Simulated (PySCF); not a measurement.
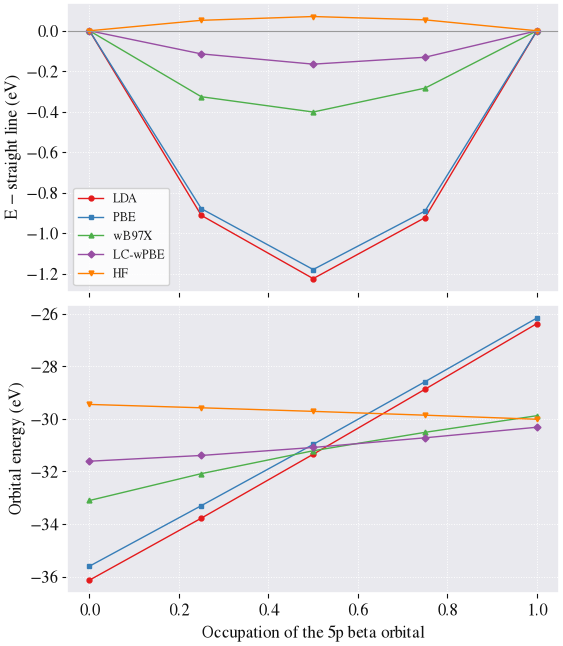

One 5p beta orbital of Xe²⁺ ([Kr] 4d¹⁰ 5s² 5p⁴) is emptied in steps. The plot gives the energy less the straight line between the integer ends; the lower panel gives the orbital energy. PySCF, jorge-DZP-DKH, spin-free X2C-1e, unrestricted single determinants, no spin-orbit coupling.

### What do the curves say about each method?

LDA: convex (delocalisation error), largest departure −1.2 eV, removal energy 31.31 eV, orbital energy from −26.4 eV when full to −36.1 eV when empty; PBE: convex (delocalisation error), largest departure −1.2 eV, removal energy 30.94 eV, orbital energy from −26.2 eV when full to −35.6 eV when empty; wB97X: convex (delocalisation error), largest departure −0.40 eV, removal energy 31.32 eV, orbital energy from −29.9 eV when full to −33.1 eV when empty; LC-wPBE: convex (delocalisation error), largest departure −0.16 eV, removal energy 31.04 eV, orbital energy from −30.3 eV when full to −31.6 eV when empty; HF: concave (localisation error), largest departure 0.070 eV, removal energy 29.72 eV, orbital energy from −30.0 eV when full to −29.4 eV when empty. The NIST semi-empirical removal energy is 31.05 eV. The exact energy is a straight line between whole electron numbers.

Cost: 5 timed runs behind this took 0.23 to 5.7 s of wall time each (median 4.4 s), on one thread of Arm Neoverse V2. The hosts were shared with other jobs, which can slow a run.
